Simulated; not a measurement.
# GeClO (doublet): wB97M-V, B2PLYP, PBE-QIDH, RPA-PBE over vertical spin and charge gaps and displaced geometries, cc-pVDZ

Aim: run GeClO (doublet) with these functionals over vertical spin and charge gaps and displaced geometries, and hold them against the top wave-function level at the same points.

The runs use an electronic-structure code, Gaussian basis; cc-pVDZ, all electrons in the functionals, frozen cores in the correlation of double hybrids and RPA.

Plan: wB97M-V, B2PLYP, PBE-QIDH, RPA-PBE, at charge 0, doublet; charge 0, quartet; charge 1, singlet; charge 1, triplet; displaced geometry v1; displaced geometry v2 (not every functional at every point).

19 further runs of the same task are left out: 3 for a known fault of the program, 8 that didn't finish, 8 set aside as unsound or not needed. Runs told in other sessions of the task aren't counted.

## (1) The geometry

The geometry is a PBE0/def2-TZVP stationary point (not a proven minimum). No spin-orbit coupling is included. The filled d shell of Ge may be among the frozen orbitals whatever the setting's name suggests.

3 atoms, charge 0, spin multiplicity 2.

Atoms are counted from 1 here; the program's logs count them from 0.

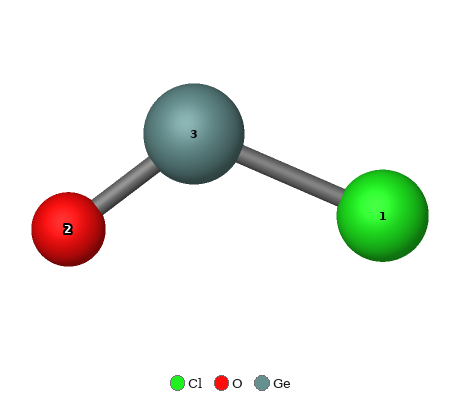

The structure; chlorine green, oxygen red, germanium teal; atoms are numbered from 1 in the order of the file.

No dispersion term is added; wB97M-V holds VV10 nonlocal correlation.

The geometry shown and the zero of energy belong to the point charge 0, doublet. The yardstick, UCCSD(T), and other wave-function levels (R restricted, U unrestricted, valence and pair active spaces) come from earlier runs.

## (2) wB97M-V, charge 0, doublet

in.yaml

```yaml
crystal:
  periodic: [false, false, false]
  atoms:
    - {symbol: Cl, position_ang: [0.000000, 0.243476, 1.644766]}
    - {symbol: O, position_ang: [0.000000, 0.878551, -1.605214]}
    - {symbol: Ge, position_ang: [0.000000, -0.312338, -0.449193]}
basis:
  gaussian: {orbitals: cc-pVDZ}
magnetization: {spin_polarized: true, initial_magnetization: 1}
hamiltonian: {xc: {name: wB97M-V}}
output: {forces: true, orbitals: {seedname: orbitals}}
```

On the command line:

```bash
dft run in.yaml --threads 1 --pin off --events-out ev --progress --plain --max-ram 2393MiB
```

Standard output, cut to the lines that bear on the results:

```text
Functional definition: wB97M-V
  name "wB97M-V"
  cite "Mardirossian & Head-Gordon, J. Chem. Phys. 144, 214110 (2016) doi:10.1063/1.4952647"
  cite "Becke, J. Chem. Phys. 107, 8554 (1997) doi:10.1063/1.475007"
  cite "Vydrov & Van Voorhis, J. Chem. Phys. 133, 244103 (2010) doi:10.1063/1.3521275"
  # Of w^i u^j: cxij and so on, Table III.
[...]
  gx(w, u) = 1 - cx + cx01*u + cx10*w
  gss(w, u) = css00 + css04*u^4 + css10*w + css20*w^2 + css43*w^4*u^3
  gos(w, u) = cos00 + cos10*w + (cos20 + cos21*u)*w^2 + (cos60 + cos61*u)*w^6
[...]
      + integral(e_c_pw_mod_opposite_spin*gos(b97_w_opposite, b97_u_opposite)) + vv10(b, c)
654 factors; integrals over basis functions are off by at most 6.0e-4 eV
145 factors; integrals over basis functions are off by at most 2.0e-5 eV
[...]
mean field -71082.64036374 eV, -2612.2388518234 hartree, gradient 7.2e-5 eV, S^2 0.762125; 2 other end points of the search recorded, 0 dependent functions left out
[...]
reference -71082.64039316 eV, -2612.2388529045 hartree; 29, 28 occupied and 30, 31 virtual orbitals, 654 factors
Total energy: -71082.64039316 eV, -2612.2388529045 hartree
Atom 0 at     0.000000     0.243476     1.644766 Å, force    -0.000000     0.103664     0.265205 eV/Å
Atom 1 at     0.000000     0.878551    -1.605214 Å, force    -0.000000     0.363675    -0.294520 eV/Å
Atom 2 at     0.000000    -0.312338    -0.449193 Å, force     0.000000    -0.467339     0.029315 eV/Å
Dipole moment:     0.000000    -0.449488     0.151864 e Å
```

It took 19 s on 1 thread of Arm Neoverse V1, shared host.

From the report: ⟨S²⟩ of the determinant 0.762 (pure doublet: 0.75).

## (3) wB97M-V, charge 0, quartet

in.yaml, as its differences from that of step 2:

```diff
@@ -8,3 +8,3 @@
   gaussian: {orbitals: cc-pVDZ}
-magnetization: {spin_polarized: true, initial_magnetization: 1}
+magnetization: {spin_polarized: true, initial_magnetization: 3}
 hamiltonian: {xc: {name: wB97M-V}}
```

Same command.

Standard output, cut to the lines that bear on the results:

```text
Functional definition: wB97M-V
  name "wB97M-V"
  cite "Mardirossian & Head-Gordon, J. Chem. Phys. 144, 214110 (2016) doi:10.1063/1.4952647"
  cite "Becke, J. Chem. Phys. 107, 8554 (1997) doi:10.1063/1.475007"
  cite "Vydrov & Van Voorhis, J. Chem. Phys. 133, 244103 (2010) doi:10.1063/1.3521275"
  # Of w^i u^j: cxij and so on, Table III.
[...]
  gx(w, u) = 1 - cx + cx01*u + cx10*w
  gss(w, u) = css00 + css04*u^4 + css10*w + css20*w^2 + css43*w^4*u^3
  gos(w, u) = cos00 + cos10*w + (cos20 + cos21*u)*w^2 + (cos60 + cos61*u)*w^6
[...]
      + integral(e_c_pw_mod_opposite_spin*gos(b97_w_opposite, b97_u_opposite)) + vv10(b, c)
654 factors; integrals over basis functions are off by at most 6.0e-4 eV
145 factors; integrals over basis functions are off by at most 2.0e-5 eV
[...]
mean field -71078.83191452 eV, -2612.0988938960 hartree, gradient 9.9e-8 eV, S^2 3.756268; 2 other end points of the search recorded, 0 dependent functions left out
[...]
reference -71078.83194261 eV, -2612.0988949284 hartree; 30, 27 occupied and 29, 32 virtual orbitals, 654 factors
Total energy: -71078.83194261 eV, -2612.0988949284 hartree
Atom 0 at     0.000000     0.243476     1.644766 Å, force    -0.000000     0.108679     0.223768 eV/Å
Atom 1 at     0.000000     0.878551    -1.605214 Å, force    -0.000000     4.996957    -4.763997 eV/Å
Atom 2 at     0.000000    -0.312338    -0.449193 Å, force     0.000000    -5.105636     4.540230 eV/Å
Dipole moment:     0.000000    -0.179119    -0.177267 e Å
```

Wall time 50 s (1 thread of Arm Neoverse V1, shared host); peak memory 0.29 GiB.

From the report: ⟨S²⟩ of the determinant 3.756 (pure quartet: 3.75).

From charge 0, doublet: +87.8 kcal/mol.

## (4) wB97M-V, charge 1, singlet

in.yaml, as its differences from that of step 3:

```diff
@@ -8,3 +8,4 @@
   gaussian: {orbitals: cc-pVDZ}
-magnetization: {spin_polarized: true, initial_magnetization: 3}
+total_charge: 1
+magnetization: {spin_polarized: true, initial_magnetization: 0}
 hamiltonian: {xc: {name: wB97M-V}}
```

The command is unchanged.

Standard output, cut to the lines that bear on the results:

```text
Functional definition: wB97M-V
  name "wB97M-V"
  cite "Mardirossian & Head-Gordon, J. Chem. Phys. 144, 214110 (2016) doi:10.1063/1.4952647"
  cite "Becke, J. Chem. Phys. 107, 8554 (1997) doi:10.1063/1.475007"
  cite "Vydrov & Van Voorhis, J. Chem. Phys. 133, 244103 (2010) doi:10.1063/1.3521275"
  # Of w^i u^j: cxij and so on, Table III.
[...]
  gx(w, u) = 1 - cx + cx01*u + cx10*w
  gss(w, u) = css00 + css04*u^4 + css10*w + css20*w^2 + css43*w^4*u^3
  gos(w, u) = cos00 + cos10*w + (cos20 + cos21*u)*w^2 + (cos60 + cos61*u)*w^6
[...]
      + integral(e_c_pw_mod_opposite_spin*gos(b97_w_opposite, b97_u_opposite)) + vv10(b, c)
651 factors; integrals over basis functions are off by at most 6.0e-4 eV
145 factors; integrals over basis functions are off by at most 2.0e-5 eV
[...]
mean field -71072.22627065 eV, -2611.8561409611 hartree, gradient 1.4e-5 eV, S^2 0.513298; 6 other end points of the search recorded, 0 dependent functions left out
[...]
reference -71072.22629999 eV, -2611.8561420394 hartree; 28, 28 occupied and 31, 31 virtual orbitals, 651 factors
Total energy: -71072.22629999 eV, -2611.8561420394 hartree
Atom 0 at     0.000000     0.243476     1.644766 Å, force    -0.000000    -0.785272    -1.470309 eV/Å
Atom 1 at     0.000000     0.878551    -1.605214 Å, force    -0.000000     0.356578    -1.040670 eV/Å
Atom 2 at     0.000000    -0.312338    -0.449193 Å, force     0.000000     0.428694     2.510979 eV/Å
Dipole moment:     0.000000    -0.472328     0.027000 e Å
```

Wall time 51 s (1 thread of Arm Neoverse V1, shared host).

From the report: ⟨S²⟩ of the determinant 0.513 (pure singlet: 0.00). The determinant of wB97M-V (⟨S²⟩ 0.51) is far from a pure spin state, so its energy mixes those of several spin states; that is harmless only where they are near-degenerate.

From charge 0, doublet: +240.2 kcal/mol.

## (5) wB97M-V, charge 1, triplet

in.yaml, as its differences from that of step 4:

```diff
@@ -9,3 +9,3 @@
 total_charge: 1
-magnetization: {spin_polarized: true, initial_magnetization: 0}
+magnetization: {spin_polarized: true, initial_magnetization: 2}
 hamiltonian: {xc: {name: wB97M-V}}
```

Launched as before.

Standard output, cut to the lines that bear on the results:

```text
Functional definition: wB97M-V
  name "wB97M-V"
  cite "Mardirossian & Head-Gordon, J. Chem. Phys. 144, 214110 (2016) doi:10.1063/1.4952647"
  cite "Becke, J. Chem. Phys. 107, 8554 (1997) doi:10.1063/1.475007"
  cite "Vydrov & Van Voorhis, J. Chem. Phys. 133, 244103 (2010) doi:10.1063/1.3521275"
  # Of w^i u^j: cxij and so on, Table III.
[...]
  gx(w, u) = 1 - cx + cx01*u + cx10*w
  gss(w, u) = css00 + css04*u^4 + css10*w + css20*w^2 + css43*w^4*u^3
  gos(w, u) = cos00 + cos10*w + (cos20 + cos21*u)*w^2 + (cos60 + cos61*u)*w^6
[...]
      + integral(e_c_pw_mod_opposite_spin*gos(b97_w_opposite, b97_u_opposite)) + vv10(b, c)
651 factors; integrals over basis functions are off by at most 6.0e-4 eV
145 factors; integrals over basis functions are off by at most 2.0e-5 eV
[...]
mean field -71071.77021234 eV, -2611.8393811276 hartree, gradient 7.0e-6 eV, S^2 2.010900; 1 other end points of the search recorded, 0 dependent functions left out
[...]
reference -71071.77024145 eV, -2611.8393821973 hartree; 29, 27 occupied and 30, 32 virtual orbitals, 651 factors
Total energy: -71071.77024145 eV, -2611.8393821973 hartree
Atom 0 at     0.000000     0.243476     1.644766 Å, force    -0.000000    -0.142563    -1.324724 eV/Å
Atom 1 at     0.000000     0.878551    -1.605214 Å, force    -0.000000     3.549505    -3.077974 eV/Å
Atom 2 at     0.000000    -0.312338    -0.449193 Å, force     0.000000    -3.406942     4.402698 eV/Å
Dipole moment:     0.000000    -0.337637    -0.244914 e Å
```

It took 23 s on 1 thread of Arm Neoverse V1, shared host.

From the report: ⟨S²⟩ of the determinant 2.011 (pure triplet: 2.00).

From charge 0, doublet: +250.7 kcal/mol.

## (6) wB97M-V, displaced geometry v1

in.yaml

```yaml
crystal:
  periodic: [false, false, false]
  atoms:
    - {symbol: Cl, position_ang: [-0.027482, 0.220288, 1.677677]}
    - {symbol: O, position_ang: [-0.028315, 0.839221, -1.583456]}
    - {symbol: Ge, position_ang: [0.019649, -0.292358, -0.470049]}
basis:
  gaussian: {orbitals: cc-pVDZ}
magnetization: {spin_polarized: true, initial_magnetization: 1}
hamiltonian: {xc: {name: wB97M-V}}
output: {forces: true, orbitals: {seedname: orbitals}}
```

Launched as before.

Standard output, cut to the lines that bear on the results:

```text
Functional definition: wB97M-V
  name "wB97M-V"
  cite "Mardirossian & Head-Gordon, J. Chem. Phys. 144, 214110 (2016) doi:10.1063/1.4952647"
  cite "Becke, J. Chem. Phys. 107, 8554 (1997) doi:10.1063/1.475007"
  cite "Vydrov & Van Voorhis, J. Chem. Phys. 133, 244103 (2010) doi:10.1063/1.3521275"
  # Of w^i u^j: cxij and so on, Table III.
[...]
  gx(w, u) = 1 - cx + cx01*u + cx10*w
  gss(w, u) = css00 + css04*u^4 + css10*w + css20*w^2 + css43*w^4*u^3
  gos(w, u) = cos00 + cos10*w + (cos20 + cos21*u)*w^2 + (cos60 + cos61*u)*w^6
[...]
      + integral(e_c_pw_mod_opposite_spin*gos(b97_w_opposite, b97_u_opposite)) + vv10(b, c)
654 factors; integrals over basis functions are off by at most 6.3e-4 eV
145 factors; integrals over basis functions are off by at most 2.1e-5 eV
[...]
mean field -71082.50631811 eV, -2612.2339257371 hartree, gradient 5.6e-5 eV, S^2 0.758906; 0 other end points of the search recorded, 0 dependent functions left out
[...]
reference -71082.50634774 eV, -2612.2339268261 hartree; 29, 28 occupied and 30, 31 virtual orbitals, 654 factors
Total energy: -71082.50634774 eV, -2612.2339268261 hartree
Atom 0 at    -0.027482     0.220288     1.677677 Å, force     0.004914    -0.059094    -0.193360 eV/Å
Atom 1 at    -0.028315     0.839221    -1.583456 Å, force    -0.107322     2.537530    -2.521349 eV/Å
Atom 2 at     0.019649    -0.292358    -0.470049 Å, force     0.102409    -2.478436     2.714708 eV/Å
Dipole moment:     0.023242    -0.466915     0.099125 e Å
```

Run time: 16 s. Hardware: 1 thread of Arm Neoverse V1, shared host.

From the report: ⟨S²⟩ of the determinant 0.759 (pure doublet: 0.75).

From charge 0, doublet: +3.1 kcal/mol.

## (7) wB97M-V, displaced geometry v2

in.yaml

```yaml
crystal:
  periodic: [false, false, false]
  atoms:
    - {symbol: Cl, position_ang: [0.072919, 0.256474, 1.641273]}
    - {symbol: O, position_ang: [-0.091956, 0.899923, -1.597114]}
    - {symbol: Ge, position_ang: [-0.015335, -0.323390, -0.449273]}
basis:
  gaussian: {orbitals: cc-pVDZ}
magnetization: {spin_polarized: true, initial_magnetization: 1}
hamiltonian: {xc: {name: wB97M-V}}
output: {forces: true, orbitals: {seedname: orbitals}}
```

Launched as before.

Standard output, cut to the lines that bear on the results:

```text
Functional definition: wB97M-V
  name "wB97M-V"
  cite "Mardirossian & Head-Gordon, J. Chem. Phys. 144, 214110 (2016) doi:10.1063/1.4952647"
  cite "Becke, J. Chem. Phys. 107, 8554 (1997) doi:10.1063/1.475007"
  cite "Vydrov & Van Voorhis, J. Chem. Phys. 133, 244103 (2010) doi:10.1063/1.3521275"
  # Of w^i u^j: cxij and so on, Table III.
[...]
  gx(w, u) = 1 - cx + cx01*u + cx10*w
  gss(w, u) = css00 + css04*u^4 + css10*w + css20*w^2 + css43*w^4*u^3
  gos(w, u) = cos00 + cos10*w + (cos20 + cos21*u)*w^2 + (cos60 + cos61*u)*w^6
[...]
      + integral(e_c_pw_mod_opposite_spin*gos(b97_w_opposite, b97_u_opposite)) + vv10(b, c)
652 factors; integrals over basis functions are off by at most 6.0e-4 eV
145 factors; integrals over basis functions are off by at most 2.0e-5 eV
[...]
mean field -71082.64715835 eV, -2612.2391015207 hartree, gradient 3.4e-5 eV, S^2 0.763632; 2 other end points of the search recorded, 0 dependent functions left out
[...]
reference -71082.64718773 eV, -2612.2391026005 hartree; 29, 28 occupied and 30, 31 virtual orbitals, 652 factors
Total energy: -71082.64718773 eV, -2612.2391026005 hartree
Atom 0 at     0.072919     0.256474     1.641273 Å, force     0.007020     0.086204     0.181784 eV/Å
Atom 1 at    -0.091956     0.899923    -1.597114 Å, force     0.003761    -0.013889     0.074187 eV/Å
Atom 2 at    -0.015335    -0.323390    -0.449273 Å, force    -0.010782    -0.072315    -0.255970 eV/Å
Dipole moment:     0.014523    -0.447776     0.134138 e Å
```

It took 21 s on 1 thread of Arm Neoverse V1, shared host.

From the report: ⟨S²⟩ of the determinant 0.764 (pure doublet: 0.75).

From charge 0, doublet: -0.2 kcal/mol.

## (8) B2PLYP, charge 0, doublet

in.yaml

```yaml
crystal:
  periodic: [false, false, false]
  atoms:
    - {symbol: Cl, position_ang: [0.000000, 0.243476, 1.644766]}
    - {symbol: O, position_ang: [0.000000, 0.878551, -1.605214]}
    - {symbol: Ge, position_ang: [0.000000, -0.312338, -0.449193]}
basis:
  gaussian: {orbitals: cc-pVDZ}
magnetization: {spin_polarized: true, initial_magnetization: 1}
hamiltonian: {xc: {name: B2PLYP}}
correlation: {electrons: outside_noble_gas}
```

Same command.

Standard output, cut to the lines that bear on the results:

```text
Functional definition: B2PLYP
  name "B2PLYP"
  cite "Grimme, J. Chem. Phys. 124, 034108 (2006) doi:10.1063/1.2148954"
  cite "Becke, Phys. Rev. A 38, 3098 (1988) doi:10.1103/PhysRevA.38.3098"
  cite "Lee, Yang & Parr, Phys. Rev. B 37, 785 (1988) doi:10.1103/PhysRevB.37.785"
[...]
654 factors; integrals over basis functions are off by at most 6.0e-4 eV
[...]
mean field -71066.33501842 eV, -2611.6396414349 hartree, gradient 4.6e-6 eV, S^2 0.775384; 6 other end points of the search recorded, 0 dependent functions left out
20 core orbitals not correlated: weight in the atoms' cores, before any rotation towards them, 0.982 or more for the frozen orbitals, at most 0.017 for the correlated occupied ones
reference -71066.33513074 eV, -2611.6396455627 hartree; 9, 8 occupied and 30, 31 virtual orbitals, 654 factors
second order -13.36255128 eV of doubles, -0.00000000 eV of singles
Total energy: -71069.94301959 eV, -2611.7722330322 hartree
```

It took 10 s on 1 thread of Arm Neoverse V1, shared host.

From the report: ⟨S²⟩ of the determinant 0.775 (pure doublet: 0.75).

## (9) B2PLYP, charge 0, quartet

in.yaml, as its differences from that of step 8:

```diff
@@ -8,3 +8,3 @@
   gaussian: {orbitals: cc-pVDZ}
-magnetization: {spin_polarized: true, initial_magnetization: 1}
+magnetization: {spin_polarized: true, initial_magnetization: 3}
 hamiltonian: {xc: {name: B2PLYP}}
```

The command is unchanged.

Standard output, cut to the lines that bear on the results:

```text
Functional definition: B2PLYP
  name "B2PLYP"
  cite "Grimme, J. Chem. Phys. 124, 034108 (2006) doi:10.1063/1.2148954"
  cite "Becke, Phys. Rev. A 38, 3098 (1988) doi:10.1103/PhysRevA.38.3098"
  cite "Lee, Yang & Parr, Phys. Rev. B 37, 785 (1988) doi:10.1103/PhysRevB.37.785"
[...]
654 factors; integrals over basis functions are off by at most 6.0e-4 eV
[...]
mean field -71063.14559170 eV, -2611.5224321649 hartree, gradient 1.3e-6 eV, S^2 3.759788; 5 other end points of the search recorded, 0 dependent functions left out
20 core orbitals not correlated: weight in the atoms' cores, before any rotation towards them, 0.965 or more for the frozen orbitals, at most 0.034 for the correlated occupied ones
reference -71063.14571319 eV, -2611.5224366294 hartree; 10, 7 occupied and 29, 32 virtual orbitals, 654 factors
second order -10.87996218 eV of doubles, -0.00000000 eV of singles
Total energy: -71066.08330298 eV, -2611.6303910630 hartree
```

Wall time 17 s (1 thread of Arm Neoverse V1, shared host).

From the report: ⟨S²⟩ of the determinant 3.760 (pure quartet: 3.75).

From charge 0, doublet: +89.0 kcal/mol.

## (10) B2PLYP, charge 1, singlet

in.yaml, as its differences from that of step 9:

```diff
@@ -8,3 +8,4 @@
   gaussian: {orbitals: cc-pVDZ}
-magnetization: {spin_polarized: true, initial_magnetization: 3}
+total_charge: 1
+magnetization: {spin_polarized: true, initial_magnetization: 0}
 hamiltonian: {xc: {name: B2PLYP}}
```

Launched as before.

Standard output, cut to the lines that bear on the results:

```text
Functional definition: B2PLYP
  name "B2PLYP"
  cite "Grimme, J. Chem. Phys. 124, 034108 (2006) doi:10.1063/1.2148954"
  cite "Becke, Phys. Rev. A 38, 3098 (1988) doi:10.1103/PhysRevA.38.3098"
  cite "Lee, Yang & Parr, Phys. Rev. B 37, 785 (1988) doi:10.1103/PhysRevB.37.785"
[...]
651 factors; integrals over basis functions are off by at most 6.0e-4 eV
[...]
mean field -71056.31443946 eV, -2611.2713919505 hartree, gradient 3.0e-6 eV, S^2 0.800579; 10 other end points of the search recorded, 0 dependent functions left out
20 core orbitals not correlated: weight in the atoms' cores, before any rotation towards them, 0.981 or more for the frozen orbitals, at most 0.018 for the correlated occupied ones
reference -71056.31455606 eV, -2611.2713962355 hartree; 8, 8 occupied and 31, 31 virtual orbitals, 651 factors
second order -11.98724314 eV of doubles, -0.00000000 eV of singles
Total energy: -71059.55111171 eV, -2611.3903374617 hartree
```

It took 21 s on 1 thread of Arm Neoverse V1, shared host.

From the report: ⟨S²⟩ of the determinant 0.801 (pure singlet: 0.00). The determinant of B2PLYP (⟨S²⟩ 0.80) is far from a pure spin state, so its energy mixes those of several spin states; that is harmless only where they are near-degenerate.

From charge 0, doublet: +239.6 kcal/mol.

## (11) B2PLYP, charge 1, triplet

in.yaml, as its differences from that of step 10:

```diff
@@ -9,3 +9,3 @@
 total_charge: 1
-magnetization: {spin_polarized: true, initial_magnetization: 0}
+magnetization: {spin_polarized: true, initial_magnetization: 2}
 hamiltonian: {xc: {name: B2PLYP}}
```

Launched as before.

Standard output, cut to the lines that bear on the results:

```text
Functional definition: B2PLYP
  name "B2PLYP"
  cite "Grimme, J. Chem. Phys. 124, 034108 (2006) doi:10.1063/1.2148954"
  cite "Becke, Phys. Rev. A 38, 3098 (1988) doi:10.1103/PhysRevA.38.3098"
  cite "Lee, Yang & Parr, Phys. Rev. B 37, 785 (1988) doi:10.1103/PhysRevB.37.785"
[...]
651 factors; integrals over basis functions are off by at most 6.0e-4 eV
[...]
mean field -71056.05422837 eV, -2611.2618293691 hartree, gradient 5.1e-6 eV, S^2 2.016384; 2 other end points of the search recorded, 0 dependent functions left out
20 core orbitals not correlated: weight in the atoms' cores, before any rotation towards them, 0.974 or more for the frozen orbitals, at most 0.025 for the correlated occupied ones
reference -71056.05434436 eV, -2611.2618336317 hartree; 9, 7 occupied and 30, 32 virtual orbitals, 651 factors
second order -11.39052868 eV of doubles, -0.00000000 eV of singles
Total energy: -71059.12978710 eV, -2611.3748540679 hartree
```

Run time: 7.5 s. Hardware: 1 thread of Arm Neoverse V1, shared host.

From the report: ⟨S²⟩ of the determinant 2.016 (pure triplet: 2.00).

From charge 0, doublet: +249.4 kcal/mol.

## (12) B2PLYP, displaced geometry v1

in.yaml

```yaml
crystal:
  periodic: [false, false, false]
  atoms:
    - {symbol: Cl, position_ang: [-0.027482, 0.220288, 1.677677]}
    - {symbol: O, position_ang: [-0.028315, 0.839221, -1.583456]}
    - {symbol: Ge, position_ang: [0.019649, -0.292358, -0.470049]}
basis:
  gaussian: {orbitals: cc-pVDZ}
magnetization: {spin_polarized: true, initial_magnetization: 1}
hamiltonian: {xc: {name: B2PLYP}}
correlation: {electrons: outside_noble_gas}
```

Launched as before.

Standard output, cut to the lines that bear on the results:

```text
Functional definition: B2PLYP
  name "B2PLYP"
  cite "Grimme, J. Chem. Phys. 124, 034108 (2006) doi:10.1063/1.2148954"
  cite "Becke, Phys. Rev. A 38, 3098 (1988) doi:10.1103/PhysRevA.38.3098"
  cite "Lee, Yang & Parr, Phys. Rev. B 37, 785 (1988) doi:10.1103/PhysRevB.37.785"
[...]
654 factors; integrals over basis functions are off by at most 6.3e-4 eV
[...]
mean field -71066.15248403 eV, -2611.6329334197 hartree, gradient 3.6e-6 eV, S^2 0.770080; 6 other end points of the search recorded, 0 dependent functions left out
20 core orbitals not correlated: weight in the atoms' cores, before any rotation towards them, 0.974 or more for the frozen orbitals, at most 0.024 for the correlated occupied ones
reference -71066.15259768 eV, -2611.6329375962 hartree; 9, 8 occupied and 30, 31 virtual orbitals, 654 factors
second order -13.75038710 eV of doubles, -0.00000000 eV of singles
Total energy: -71069.86520219 eV, -2611.7693732957 hartree
```

It took 8 s on 1 thread of Arm Neoverse V1, shared host.

From the report: ⟨S²⟩ of the determinant 0.770 (pure doublet: 0.75).

From charge 0, doublet: +1.8 kcal/mol.

(Continued in part 2 of 2.)
